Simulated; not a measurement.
# Neighbours in KFeMo₂O₈, shell by shell

KFeMo₂O₈, trigonal, space group P3̄m1 (No. 164), a = 5.681 Å and c = 7.053 Å. This is the relaxed structure, by PBEsol.

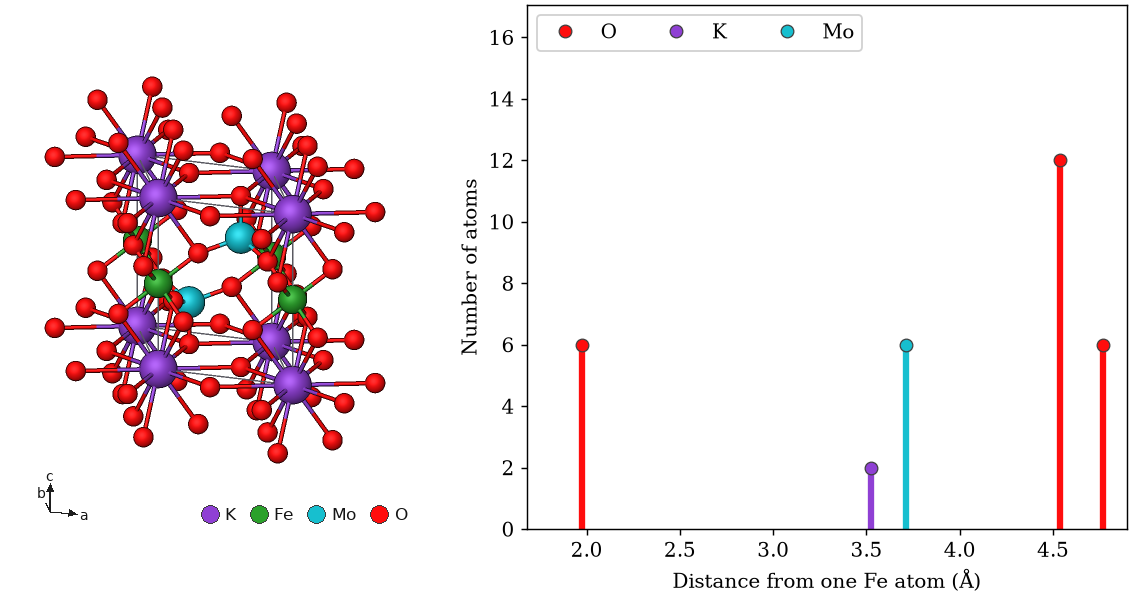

Counting outward from one Fe, the atoms come in shells: 6 O at 1.98 Å, 2 K at 3.53 Å, 6 Mo at 3.71 Å and 12 O at 4.54 Å. A pair distribution function has its peaks at these distances, each broadened by the atoms' motion.

```
distance (Å)  element  atoms
       1.978        O      6
       3.527        K      2
       3.711       Mo      6
       4.536        O     12
       4.768        O      6
```

Whether KFeMo₂O₈ takes this structure at room conditions isn't tested here.

Cost of the run (cell relaxation, PBEsol, spin-polarised, KFeMo2O8, 12 atoms, k-mesh 6×6×4, cutoff 420 eV): 41 s of wall time on 4 threads of Arm Neoverse V2, shared host.
